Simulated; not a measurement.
**Single-point calculation, with input and output: CaCo$_{2}$As$_{2}$**

CaCo$_{2}$As$_{2}$ (5 atoms in the cell), computed with DFT PBE, scalar-relativistic, plane waves, PAW, no spin polarisation.

The structure derives from a Materials Project entry. Figures and captions count atoms from 1; the log counts them from 0 in places.

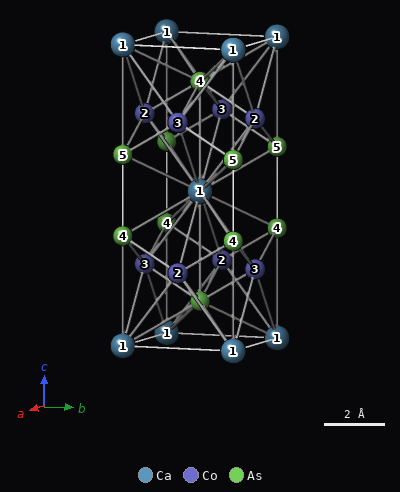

Fig. 1: The input geometry (ball-and-stick view of the cell 2 times as large as that of the calculation, set on its symmetry axes, seen slightly off an axis; atoms are numbered from 1 in the order of the input).

Input file:
```yaml
crystal:
  lattice:
    - [-2.0079622287, 2.0079622287, 5.1256813312]
    - [2.0079622287, -2.0079622287, 5.1256813312]
    - [2.0079622287, 2.0079622287, -5.1256813312]
  atoms:
    - { symbol: Ca, position: [0.0, 0.0, 0.0] }
    - { symbol: Co, position: [0.75, 0.25, 0.5] }
    - { symbol: Co, position: [0.25, 0.75, 0.5] }
    - { symbol: As, position: [0.3649322001, 0.3649322001, 0.0] }
    - { symbol: As, position: [0.6350677999, 0.6350677999, 0.0] }
basis:
  ecutwfc: 420
  ecutrho_ratio: 4
kpoints:
  mp_grid: { grid: [14, 14, 14] }
hamiltonian:
  xc: pbe
scf:
  occupations: { method: gaussian, width: 0.05 }
output:
  forces: true
  stress: true
  eigenvalues: true
```

Run on 2 threads of Intel Xeon @ 2.70GHz, 189 GiB of memory available, shared host.

Command:
```bash
dft run input.yaml --threads 2 --pin off --max-ram 5120MiB --backend cpu --events-out ev --progress --plain --runs-dir out
```

Output:
```
basis.fft_grid_basis auto: the FFT boxes are laid along the combinations [[1, 0, 1], [0, 1, 1], [0, 0, 1]] of the cell's own vectors, 4.016, 4.016 and 5.860 Å long. The dense box has 27×27×40 points. Along the cell's own vectors, as sized, it would have 40×40×40, 2.19 times as many. Of the 16 symmetry operations that the crystal satisfies within crystal.symmetry.tolerance (time reversal apart; of a slab, those that keep its plane) the dense box along the cell's own vectors carries 16, and the one as laid loses 12 of those. basis.fft_grid_basis: typed keeps the cell's own vectors: state it where this run's energies or levels are differenced outside the engine with another run's, or held beside a run that keeps those vectors.
Engine: dft, x86_64-unknown-linux-gnu
Pseudopotentials: kind: paw
Pseudopotential: Ca, paw, valence charge 10, recommended cutoff 420 eV (normal), Ca.paw
Pseudopotential: Co, paw, valence charge 17, recommended cutoff 420 eV (normal), Co.paw
Pseudopotential: As, paw, valence charge 15, recommended cutoff 420 eV (normal), As.paw
Functional definition: PBE
  parameter kappa = 0.804
  parameter beta = 0.06672455060314922
  exchange = pbe_x(kappa = kappa, mu = beta*pi^2/3)
  correlation = pbe_c(beta = beta)
Crystal: 5 atoms, lattice volume = 82.665 Å³
Basis set: ecut = 420 eV, 1621 PW (Γ), FFT grids on a1+a3, a2+a3, a3, exchange–correlation on 54×54×80 points (8 copies of the dense FFT grid, shifted against one another)
Bands: 45, of which v1, the nominal top of the filled ones, is band 37 counted from 1 (36 counted from 0)
Symmetry: 16 space group operations
Space group: I4/mmm (ITA 139), of the structure as read, at distance tolerance 4.4e-5 Å
k-points: 244 of 2744
Non-local potential: Ca, projectors of the file, l = 0: 3, l = 1: 2, l = 2: 2
Non-local potential: Co, projectors of the file, l = 0: 3, l = 1: 2, l = 2: 3, l = 3: 1
Non-local potential: As, projectors of the file, l = 0: 2, l = 1: 2, l = 2: 3, l = 3: 1
PAW form: soft (Blöchl's): semilocal exchange-correlation on the pseudo side does not see the compensation charge
PAW one-centre angular grid: Ca, 110 points (default); XC on 64 Gauss nodes
PAW one-centre angular grid: Co, 590 points (default); XC on 64 Gauss nodes
PAW one-centre angular grid: As, 590 points (default); XC on 64 Gauss nodes
Initial density: superposition of atomic densities (neutral atoms: chi_scale 0, normalization atom), corrected by the library's trained network
Initial wavefunctions: pseudopotential atomic-orbital guess
Functional: x = pbe(κ = 0.804, μ = 0.2195149727645171), c = pbe(β = 0.06672455060314922)
SCF iter   1: F=—  HF=-21784.319725 eV  |F-HF|=—  |Δ(HF+E_count)|=         —  Δρ=6.77e-3  dr2=3.88e-2  ethr=1.77e-3  ⟨swp⟩=6.9  Hψ=43781  notcnv=0  defer=83
preconditioner: auto → Kerker (q_TF=auto, 2.678 Å⁻¹)  [metal: Δε(μ)=0.001 eV  Ē_g=9.661 eV  σ=0.050 eV  W_gap=0.01  n_scr=32 (ndim 8)  ℏωp=24.5 eV  f_vac=0.000  D(μ)=7.22/eV (n_scr^D=94)]
SCF iter   2: F=—  HF=-21784.319054 eV  |F-HF|=—  |Δ(HF+E_count)|=   6.71e-4  Δρ=1.26e-3  dr2=2.10e-3  ethr=5.24e-5  ⟨swp⟩=1.7  Hψ=13228  notcnv=0  defer=255
SCF iter   3: F=—  HF=-21784.318889 eV  |F-HF|=—  |Δ(HF+E_count)|=   1.65e-4  Δρ=7.51e-4  dr2=8.25e-4  ethr=2.83e-6  ⟨swp⟩=1.9  Hψ=12254  notcnv=0  defer=255
SCF iter   4: F=—  HF=-21784.318829 eV  |F-HF|=—  |Δ(HF+E_count)|=   6.00e-5  Δρ=1.49e-4  dr2=2.66e-5  ethr=1.12e-6  ⟨swp⟩=2.0  Hψ=12803  notcnv=0  defer=255
SCF iter   5: F=—  HF=-21784.318854 eV  |F-HF|=—  |Δ(HF+E_count)|=   2.46e-5  Δρ=8.61e-5  dr2=5.14e-6  ethr=3.60e-8  ⟨swp⟩=2.0  Hψ=17143  notcnv=0  defer=255
SCF iter   6: F=—  HF=-21784.318851 eV  |F-HF|=—  |Δ(HF+E_count)|=   2.38e-6  Δρ=3.99e-5  dr2=1.36e-6  ethr=6.95e-9  ⟨swp⟩=2.0  Hψ=14521  notcnv=0  defer=255
SCF iter   7: F=—  HF=-21784.318852 eV  |F-HF|=—  |Δ(HF+E_count)|=   1.58e-7  Δρ=1.44e-5  dr2=1.02e-7  ethr=1.84e-9  ⟨swp⟩=2.0  Hψ=13354  notcnv=0  defer=255
SCF iter   8: F=-21784.318852 eV  HF=-21784.318852 eV  |F-HF|=6.16e-9  |Δ(HF+E_count)|=   2.07e-8  Δρ=4.87e-6  dr2=1.47e-8  ethr=1.35e-10  ⟨swp⟩=8.3  Hψ=42064  notcnv=0
SCF 1 converged in 8 iterations: F = -21784.318852 eV  dr2 = 1.47e-8
  greatest PAW one-centre occupation: 1.001 electrons in one spin orbital (limit 2), on the Co atom at site 2 (counted from 0), in its partial waves of l = 1
SCF converged after 8 iterations
Free energy (F): -21784.318852 eV
Harris-Foulkes:  -21784.318852 eV  (|F-HF|=6.16e-9)
Internal energy: -21784.309681 eV  (E = F + TS)
E sigma→0 (E₀):  -21784.314266 eV
Entropy (-TS):   -0.009171 eV (-1.834 meV/atom)
Fermi energy:    13.601982 eV
--- Per-component energies (eV) ---
  E_band       = -1119.333668
  E_kinetic    = 1398.564829
  E_local      = -11773.955784  (includes V_loc(G=0)·N_el)
  E_nonlocal   = -356.080287
  E_hartree    = 5475.180998
  E_xc         = -615.227157
  E_vxc        = -742.482358  (∫ρ·V_xc dr)
  E_paw        = -7569.254732  (= ΣΔE_a)
  E_vpaw       = -595.735942  (= ΣTr[D̂ρ^β])
  E_aug_tail   = 0.000136  (compensation charges beyond the density's cutoff)
  E_ewald      = -8343.537683
  E_smearing   = -0.009171  (= −TS)
  E_closure    = -0.000000  (closes the sum)
  Σ components = -21784.318852   (vs F -21784.318852, Δ=0.00e0)
--- Forces (eV/Å), atoms counted from 1 ---
  atom   1  Ca     0.00000000     0.00000000     0.00000000
  atom   2  Co     0.00000000     0.00000000     0.00000000
  atom   3  Co     0.00000000     0.00000000     0.00000000
  atom   4  As    -0.00000000    -0.00000000     0.01032196
  atom   5  As    -0.00000000     0.00000000    -0.01032196
  max |Σ_I F_I| component: 3.47e-18 eV/Å
--- Stress (GPa, compression-positive) ---
       -1.072161       0.000000       0.000000
        0.000000      -1.072161       0.000000
        0.000000       0.000000       0.490999
  P = ⅓ Tr σ = -0.5511 GPa (-5.511 kbar)
--- Band table (eV; the first three rows and the last of 244) ---
  k-point 0: bands = ["-81.1326", "-81.1260", "-44.5219", "-44.5219", "-44.4817", "-44.4817", "-44.3749", "-44.3665", "-27.4517", "-22.4431", "-22.4217", "-22.4217", "-22.4113", "-22.4113", "-22.4055", "-22.3637", "-22.3629", "-22.3525", "-22.3491", "-8.4920", "-8.4920", "-8.4681", "0.1745", "2.9179", "7.2950", "9.7395", "9.7395", "10.1638", "10.4350", "10.4350", "10.8926", "12.3664", "12.4112", "12.7020", "12.8101", "12.8101", "13.3354", "14.2331", "15.0230", "15.0230", "16.1515", "17.2503", "17.2835", "17.6454", "17.9675"]
  k-point 1: bands = ["-81.1325", "-81.1262", "-44.5222", "-44.5197", "-44.4840", "-44.4815", "-44.3747", "-44.3667", "-27.4513", "-22.4431", "-22.4218", "-22.4217", "-22.4115", "-22.4113", "-22.4054", "-22.3635", "-22.3628", "-22.3524", "-22.3491", "-8.4967", "-8.4951", "-8.4671", "0.2408", "2.9095", "7.3573", "9.5758", "9.7340", "10.1926", "10.2366", "10.4677", "10.9371", "12.3439", "12.4110", "12.6502", "12.7203", "12.7590", "13.4205", "13.9509", "14.6754", "15.4519", "16.4985", "17.1119", "17.5238", "17.9683", "18.0228"]
  k-point 2: bands = ["-81.1320", "-81.1266", "-44.5228", "-44.5136", "-44.4902", "-44.4810", "-44.3741", "-44.3672", "-27.4502", "-22.4431", "-22.4224", "-22.4218", "-22.4118", "-22.4112", "-22.4053", "-22.3631", "-22.3627", "-22.3523", "-22.3493", "-8.5088", "-8.5038", "-8.4642", "0.4284", "2.8884", "7.5113", "9.2147", "9.7180", "9.7424", "10.2753", "10.5489", "11.0352", "12.3027", "12.3797", "12.5214", "12.5684", "12.6266", "13.5315", "13.5831", "14.2292", "16.2110", "16.8037", "16.9509", "17.8557", "18.1215", "18.4517"]
  k-point 243: bands = ["-81.1327", "-81.1260", "-44.5219", "-44.5219", "-44.4817", "-44.4817", "-44.3749", "-44.3665", "-27.4515", "-22.4438", "-22.4233", "-22.4233", "-22.4097", "-22.4097", "-22.4047", "-22.3649", "-22.3617", "-22.3512", "-22.3503", "-8.4921", "-8.4921", "-8.4782", "1.1793", "1.3290", "8.2517", "9.9583", "9.9583", "10.0526", "10.0526", "10.4542", "10.9093", "11.8589", "12.7072", "12.9030", "12.9030", "13.3354", "13.6441", "14.3180", "14.9388", "16.0401", "16.0839", "16.0839", "17.1990", "17.7392", "18.0203"]
```

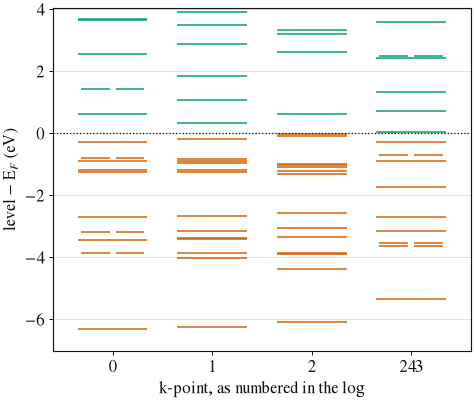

Fig. 2: Kohn–Sham levels near the Fermi level (dotted) at the few k-points that the log prints; levels within 0.02 eV of each other stand side by side. The system is metallic on the full mesh.

Key numbers:

```csv
quantity,value
outcome,converged
space group (tolerance 0.01 Å),I4/mmm (139)
electrons treated,74
free energy,−21784.3189 eV
Fermi energy,13.602 eV
gap on the k-point mesh,none (metallic)
pressure,−0.55 GPa
largest force (length of the vector),0.010 eV/Å
wall time,28 s (CPU time 54 s)
peak memory,0.87 GiB
```

The run has no spin polarisation, so a magnetic state may lie lower.
